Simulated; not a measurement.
# Neighbours in RbBi₂, shell by shell

RbBi₂ in the cubic space group Fd3̄m, with a = 9.721 Å. Cell and atoms were relaxed with PBE.

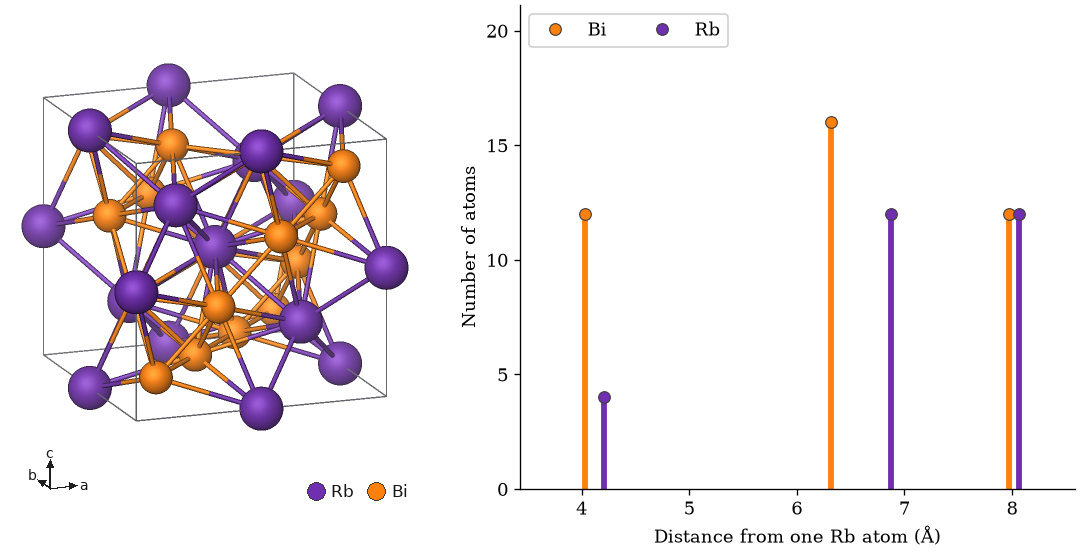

Counting outward from one Rb, the atoms come in shells: 12 Bi at 4.03 Å, 4 Rb at 4.21 Å, 16 Bi at 6.31 Å and 12 Rb at 6.87 Å. A pair distribution function has its peaks at these distances, each broadened by the atoms' motion. The nearest other Rb atoms lie 4.21 Å away, 1.04 times as far as the first shell.

| distance (Å) | element | atoms |
| --- | --- | --- |
| 4.030 | Bi | 12 |
| 4.209 | Rb | 4 |
| 6.314 | Bi | 16 |
| 6.874 | Rb | 12 |
| 7.968 | Bi | 12 |
| 8.060 | Rb | 12 |

The run (cell relaxation, PBE, RbBi2, 6 atoms, k-mesh 7×7×7, cutoff 420 eV) took 27 s on 1 thread of Intel Xeon 6975P-C (Granite Rapids), shared host.
